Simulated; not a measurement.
# SrH₂O₂: absorption of a single sheet

A sheet of SrH₂O₂, a = 3.911 Å in the plane. Its cell was built from a single layer of CaH₂O₂, with all Ca replaced by Sr. The program computed the response with PBE, for independent particles, on a mesh of 12 × 12 × 1 k-points, with Gaussian lines of 0.25 eV full width. The curve is for a free sheet in a vacuum, with light falling on it at a right angle.

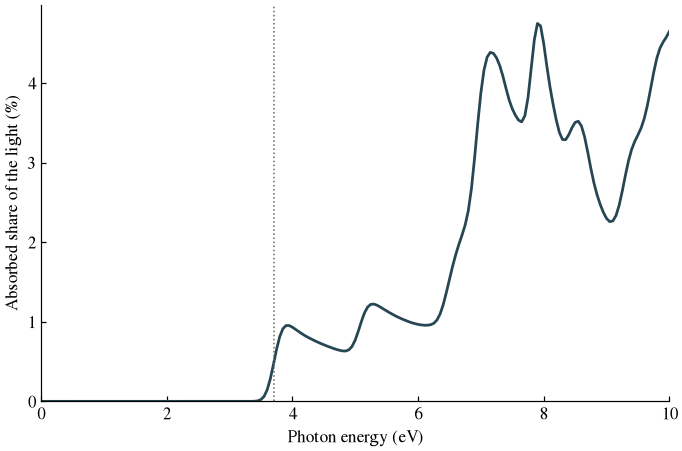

The dotted line marks the smallest vertical gap on the mesh, 3.72 eV. In the range drawn absorption is strongest at 7.9 eV, where the sheet takes up 4.7 % of the light. The first maximum lies at 3.9 eV with 1.0 %.

Small bumps, above all near the onset, can be left over from the k-mesh. The attraction between electron and hole, which binds excitons especially strongly in sheets, is left out. Local fields are left out too. PBE as a rule gives too small a gap, which the missing attraction, strong in sheets, offsets in part. Whether the sheet is stable in this form isn't tested.

Cost of the run (SCF and optical response, PBE, SrH2O2, 5 atoms, k-mesh 8×8×1, cutoff 420 eV, dense mesh 12×12×1): 18 s of wall time on 4 threads of Intel Xeon 6975P-C (Granite Rapids), shared host.
